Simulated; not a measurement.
Single-point calculation, with input and output: Ge

Ge (8 atoms in the cell), computed with DFT r2SCAN, scalar-relativistic, plane waves, PAW, no spin polarisation.

The structure derives from a Materials Project entry. It belongs to a series of runs on one base structure; here: band edges sought over the zone. Figures and captions count atoms from 1; the log counts them from 0 in places.

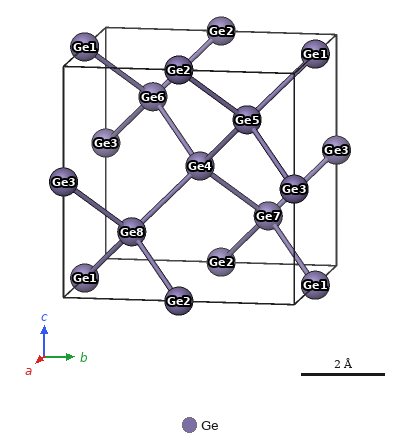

The structure as given in the input (ball-and-stick view of the cell of the calculation, seen slightly off an axis; atoms are numbered from 1 in the order of the input). Near neighbours in the crystal (not all of them lie inside the picture): Ge has 4 Ge at 2.46 Å.

Key numbers:

| quantity | value |
| --- | --- |
| outcome | converged |
| space group (tolerance 0.01 Å) | Fd-3m (227) |
| electrons treated | 112 |
| free energy | −34423.2529 eV |
| Fermi energy | 8.448 eV |
| gap on the k-point mesh | 0.36 eV |
| gap on the band path | 0.36 eV |
| pressure | 0.00 GPa |
| largest force (length of the vector) | under 0.001 eV/Å |
| hardware | 1 thread of Intel Xeon @ 2.50GHz (Skylake/Cascade Lake), 64 GiB of memory available, shared host |
| wall time | 70 s |
| peak memory | 0.95 GiB |

Input:
```yaml
crystal:
  lattice:
    - [5.6748542148, 0.0, 0.0]
    - [0.0, -5.6748542148, 0.0]
    - [0.0, 0.0, -5.6748542148]
  atoms:
    - { symbol: Ge, position: [0.5, 0.0, 0.0] }
    - { symbol: Ge, position: [0.0, 0.5, 0.0] }
    - { symbol: Ge, position: [0.0, 0.0, 0.5] }
    - { symbol: Ge, position: [0.5, 0.5, 0.5] }
    - { symbol: Ge, position: [0.75, 0.75, 0.75] }
    - { symbol: Ge, position: [0.25, 0.25, 0.75] }
    - { symbol: Ge, position: [0.25, 0.75, 0.25] }
    - { symbol: Ge, position: [0.75, 0.25, 0.25] }
basis:
  ecutwfc: 500
kpoints:
  mp_grid: { grid: [6, 6, 6] }
  band_path: { path: [VBM, CBM], npoints: 2 }
hamiltonian:
  xc: r2scan
scf:
  occupations: { method: gaussian, width: 0.1 }
output:
  forces: true
  stress: true
  eigenvalues: true
checkpoint:
  read: start.run
  write: ck
  compress: false
  write_wavefunctions: false
  write_every: 100000
```

Launched with:
```bash
dft run input.yaml --threads 1 --pin off --max-ram 2560MiB --backend cpu --events-out ev --progress --plain --runs-dir out
```

What the program printed:
```
Engine: dft, x86_64-unknown-linux-gnu
Pseudopotentials: kind: paw
Pseudopotential: Ge, paw, valence charge 14, recommended cutoff 500 eV (meta_gga), Ge.paw
Functional definition: r2SCAN
  parameter k0 = 0.174
  parameter k1 = 0.065
  parameter a1 = 4.9479
  exchange = r2scan_x(k0 = k0, k1 = k1, a1 = a1)
  correlation = r2scan_c
Crystal: 8 atoms, lattice volume = 182.753 Å³
Basis set: ecut = 500 eV, 4697 PW (Γ), exchange–correlation on 180×180×180 points (64 copies of the dense FFT grid, shifted against one another)
Bands: 68, of which v1, the nominal top of the filled ones, is band 56 counted from 1 (55 counted from 0)
Symmetry: 192 space group operations
Space group: Fd-3m (ITA 227), of the structure as read, at distance tolerance 5.7e-5 Å
k-points: 20 of 216
Non-local potential: Ge, projectors of the file, l = 0: 2, l = 1: 2, l = 2: 3, l = 3: 1
PAW form: soft (Blöchl's): semilocal exchange-correlation on the pseudo side does not see the compensation charge
PAW frozen core: Ge, regenerated for the run's functional (the file was generated under x = pbe(κ = 0.804, μ = 0.2195149727645171), c = pbe(β = 0.06672455060314922))
PAW one-centre angular grid: Ge, 590 points (default); XC on 160 Gauss nodes
Initial density: read from a saved state, or passed on in memory by an earlier SCF of this step, an earlier step, the calling program or the single point that the run made first
Initial wavefunctions: pseudopotential atomic-orbital guess
Functional: x = r2scan, c = r2scan; τ floored in thin density (d = 2e-4 eV/Å³)
iter 1 solved again at ethr=2.36e-7 eV; its pass at ethr=3.10e-3 eV (dr2=2.65e-4 eV) is discarded
SCF iter   1: F=—  HF=-34423.252895 eV  |F-HF|=—  |Δ(HF+E_count)|=         —  Δρ=1.99e-6  dr2=2.52e-9  dr2_τ=7.71e-11  ethr=2.36e-7  ⟨swp⟩=2.1  Hψ=7472  notcnv=0
eigensolver tolerance schedule: the retry pair's looser diagonalisation over-reported the residual by 105264.01 of it (diagonalisation noise at an unbounded share of the residual, at the tolerance the schedule requests for it); recorded, not acted on — ethr = c·dr2/N_el stays at c = 1.0e-1
preconditioner: auto → Resta (q_TF=auto, 2.514 Å⁻¹)  ε∞=2.5  [insulator: Δε(μ)=0.355 eV  Ē_g=23.382 eV  σ=0.100 eV  W_gap=0.99  n_scr=56 (ndim 8)  ℏωp=29.1 eV  f_vac=0.075  D(μ)=0.01/eV (n_scr^D=0)  ε∞_Penn≈2.5]
SCF iter   2: F=—  HF=-34423.252875 eV  |F-HF|=—  |Δ(HF+E_count)|=   1.98e-5  Δρ=9.92e-7  dr2=7.60e-10  dr2_τ=4.54e-11  ethr=2.25e-12  ⟨swp⟩=9.1  Hψ=5878  notcnv=0
SCF iter   3: F=-34423.252875 eV  HF=-34423.252875 eV  |F-HF|=4.58e-10  |Δ(HF+E_count)|=   1.14e-9  Δρ=4.36e-7  dr2=1.38e-10  dr2_τ=5.51e-12  ethr=1.00e-12  ⟨swp⟩=1.0  Hψ=3653  notcnv=0
SCF 1 converged in 3 iterations: F = -34423.252875 eV  dr2 = 1.38e-10
  greatest PAW one-centre occupation: 0.998 electrons in one spin orbital (limit 2), on the Ge atom at site 3 (counted from 0), in its partial waves of l = 2
NSCF: frozen V_eff on 20 k-points
NSCF: frozen V_eff on 20 k-points
NSCF: frozen V_eff on 20 k-points
NSCF: frozen V_eff on 10 k-points
NSCF: frozen V_eff on 6 k-points
NSCF: frozen V_eff on 3 k-points
NSCF: frozen V_eff on 3 k-points
NSCF: frozen V_eff on 3 k-points
NSCF: frozen V_eff on 3 k-points
NSCF: frozen V_eff on 3 k-points
NSCF: frozen V_eff on 3 k-points
NSCF: frozen V_eff on 3 k-points
SCF converged after 3 iterations
Free energy (F): -34423.252875 eV
Harris-Foulkes:  -34423.252875 eV  (|F-HF|=4.58e-10)
Internal energy: -34423.252834 eV  (E = F + TS)
E sigma→0 (E₀):  -34423.252855 eV
Entropy (-TS):   -0.000041 eV (-0.005 meV/atom)
Fermi energy:    8.448234 eV
--- Per-component energies (eV) ---
  E_band       = -1282.462631
  E_kinetic    = 887.811515
  E_local      = -19828.013159  (includes V_loc(G=0)·N_el)
  E_nonlocal   = 3359.774320
  E_hartree    = 8707.734252
  E_xc         = -552.742861
  E_vxc        = -543.168723  (∫ρ·V_xc dr)
  E_paw        = -16272.855990  (= ΣΔE_a)
  E_vpaw       = -2604.849837  (= ΣTr[D̂ρ^β])
  E_aug_tail   = 0.000148  (compensation charges beyond the density's cutoff)
  E_vtau       = 30.516662  (kinetic-family band-sum trace: ∫τ·v_τ [+ j·A + Jᵃ·Aᵃ] dr)
  E_ewald      = -10716.274932
  E_core_change = -8.686126  (= ΣΔE_core)
  E_smearing   = -0.000041  (= −TS)
  E_closure    = -0.000000  (closes the sum)
  Σ components = -34423.252875   (vs F -34423.252875, Δ=0.00e0)
--- Forces (eV/Å), atoms counted from 1 ---
  atom   1  Ge    -0.00000000    -0.00000000     0.00000000
  atom   2  Ge    -0.00000000     0.00000000     0.00000000
  atom   3  Ge    -0.00000000     0.00000000     0.00000000
  atom   4  Ge     0.00000000    -0.00000000     0.00000000
  atom   5  Ge    -0.00000000    -0.00000000    -0.00000000
  atom   6  Ge     0.00000000    -0.00000000    -0.00000000
  atom   7  Ge    -0.00000000    -0.00000000    -0.00000000
  atom   8  Ge    -0.00000000    -0.00000000    -0.00000000
  max |Σ_I F_I| component: 3.24e-17 eV/Å
--- Stress (GPa, compression-positive) ---
        0.000691       0.000000       0.000000
        0.000000       0.000691       0.000000
        0.000000       0.000000       0.000691
  P = ⅓ Tr σ = 0.0007 GPa (0.007 kbar)
--- Band table (eV; the first three rows and the last of 20) ---
  k-point 0: bands = ["-17.1803", "-17.1803", "-17.1803", "-17.1803", "-17.1803", "-17.1803", "-17.1458", "-17.1458", "-17.1458", "-17.1070", "-17.1070", "-17.0924", "-17.0924", "-17.0924", "-17.0924", "-17.0924", "-17.0924", "-16.9873", "-16.9873", "-16.9873", "-16.9873", "-16.9873", "-16.9873", "-16.9291", "-16.9291", "-16.9291", "-16.9291", "-16.9291", "-16.9291", "-16.8918", "-16.8918", "-16.8918", "-16.8737", "-16.8737", "-16.8349", "-16.8349", "-16.8349", "-16.8349", "-16.8349", "-16.8349", "-4.9706", "-0.9167", "-0.9167", "-0.9167", "-0.9167", "-0.9167", "-0.9167", "5.0675", "5.0675", "5.0675", "5.0675", "5.0675", "5.0675", "8.2582", "8.2582", "8.2582", "8.6136", "9.2523", "9.2523", "9.2523", "9.2523", "9.2523", "9.2523", "10.9808", "10.9808", "10.9808", "15.3111", "18.1442"]
  k-point 1: bands = ["-17.1845", "-17.1845", "-17.1845", "-17.1845", "-17.1783", "-17.1783", "-17.1505", "-17.1485", "-17.1485", "-17.1205", "-17.1028", "-17.0949", "-17.0827", "-17.0827", "-17.0827", "-17.0827", "-17.0581", "-17.0177", "-16.9880", "-16.9880", "-16.9880", "-16.9880", "-16.9635", "-16.9573", "-16.9377", "-16.9377", "-16.9377", "-16.9377", "-16.9107", "-16.8993", "-16.8876", "-16.8876", "-16.8774", "-16.8638", "-16.8384", "-16.8384", "-16.8311", "-16.8311", "-16.8311", "-16.8311", "-4.8525", "-2.1082", "-0.8927", "-0.8927", "-0.8927", "-0.8927", "0.4305", "4.8236", "4.8236", "4.8236", "4.8236", "5.1908", "5.1908", "6.7375", "7.7757", "7.7757", "9.0530", "9.7485", "9.8294", "9.8294", "9.8294", "9.8294", "10.0769", "10.6656", "11.6158", "11.6158", "15.8905", "16.8572"]
  k-point 2: bands = ["-17.1916", "-17.1916", "-17.1916", "-17.1916", "-17.1726", "-17.1726", "-17.1555", "-17.1555", "-17.1549", "-17.1407", "-17.0906", "-17.0685", "-17.0617", "-17.0617", "-17.0617", "-17.0617", "-17.0463", "-17.0199", "-16.9999", "-16.9914", "-16.9914", "-16.9914", "-16.9914", "-16.9547", "-16.9547", "-16.9547", "-16.9547", "-16.9430", "-16.9297", "-16.8885", "-16.8765", "-16.8765", "-16.8763", "-16.8579", "-16.8482", "-16.8482", "-16.8247", "-16.8247", "-16.8247", "-16.8247", "-4.4999", "-3.1157", "-0.8430", "-0.8430", "-0.8430", "-0.8430", "1.8997", "4.4223", "4.4223", "4.4223", "4.4223", "5.0763", "5.5562", "5.5562", "6.9251", "6.9251", "9.1419", "10.0479", "10.5069", "11.2390", "11.2390", "11.2390", "11.2390", "11.2995", "12.9160", "12.9160", "15.2479", "15.2479"]
  k-point 19: bands = ["-17.1707", "-17.1707", "-17.1707", "-17.1707", "-17.1707", "-17.1707", "-17.1707", "-17.1707", "-17.1277", "-17.1277", "-17.1277", "-17.1277", "-17.0637", "-17.0637", "-17.0637", "-17.0637", "-17.0637", "-17.0637", "-17.0637", "-17.0637", "-16.9235", "-16.9235", "-16.9235", "-16.9235", "-16.9235", "-16.9235", "-16.9235", "-16.9235", "-16.9130", "-16.9130", "-16.9130", "-16.9130", "-16.8491", "-16.8491", "-16.8491", "-16.8491", "-16.8491", "-16.8491", "-16.8491", "-16.8491", "-2.7983", "-2.7983", "-2.7983", "-2.7983", "0.4396", "0.4396", "0.4396", "0.4396", "6.7904", "6.7904", "6.7904", "6.7904", "6.7904", "6.7904", "6.7904", "6.7904", "8.6927", "8.6927", "8.6927", "8.6927", "12.2587", "12.2587", "12.2587", "12.2587", "12.2587", "12.2587", "12.2587", "12.2587"]
```

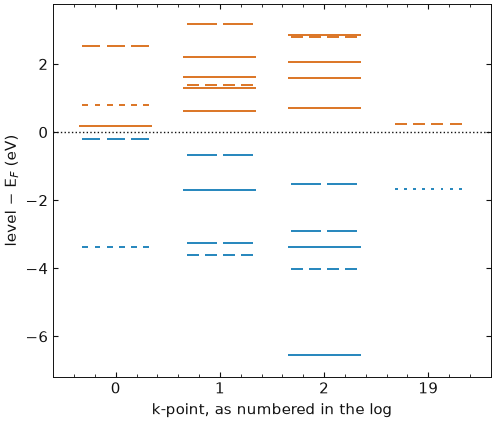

Kohn–Sham levels near the Fermi level (dotted) at the few k-points that the log prints; levels within 0.02 eV of each other stand side by side. Among these points the highest filled and lowest empty levels are 0.36 eV apart, which is the gap on the mesh.
